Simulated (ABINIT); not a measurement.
# The band structure of NaMgF₃

NaMgF₃ in the cubic space group Pm3̄m, a = 3.951 Å. These bands were calculated in ABINIT with the LDA functional (a plane-wave cutoff of 1034 eV). Dots are the computed points. Zero is the top of the valence band.

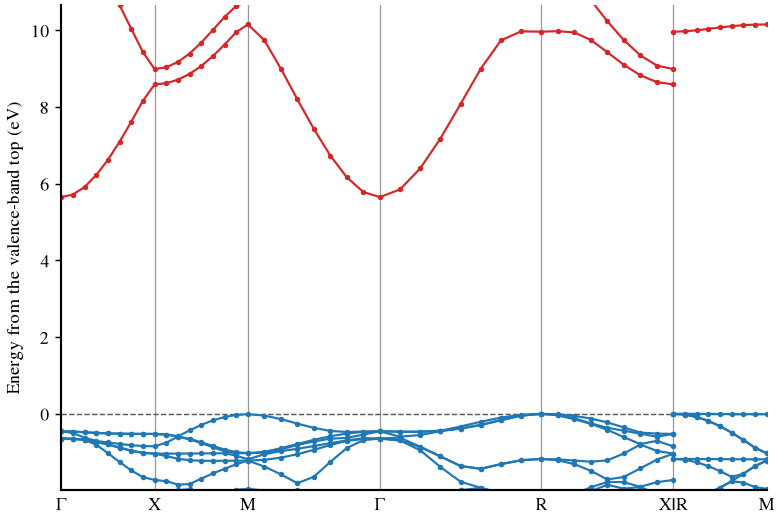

**Where on the path is the highest filled state?** At R. Another maximum, at M, lies only 10 meV lower.

**Where is the bottom of the conduction band?** At Γ.

**Is the gap on this path direct, and how large is it?** Indirect, 5.65 eV; the smallest vertical gap is 6.11 eV.

Gaps from LDA tend to fall short of measured ones, often by a third or more. The run says nothing on whether this crystal structure is the stable one.

Measured cost of this study's runs, whether or not they are used above (ABINIT, LDA, NaMgF3, 5 atoms, cutoff 38 Ha), all on 1 thread of Arm Neoverse V2, shared host:

| run | k-mesh | wall time |
| --- | --- | --- |
| SCF | 6×6×6 | 69 s |
| bands | – | 77 s |

Each time is that of one step. Some steps read the files of earlier runs, which need not all be listed here.
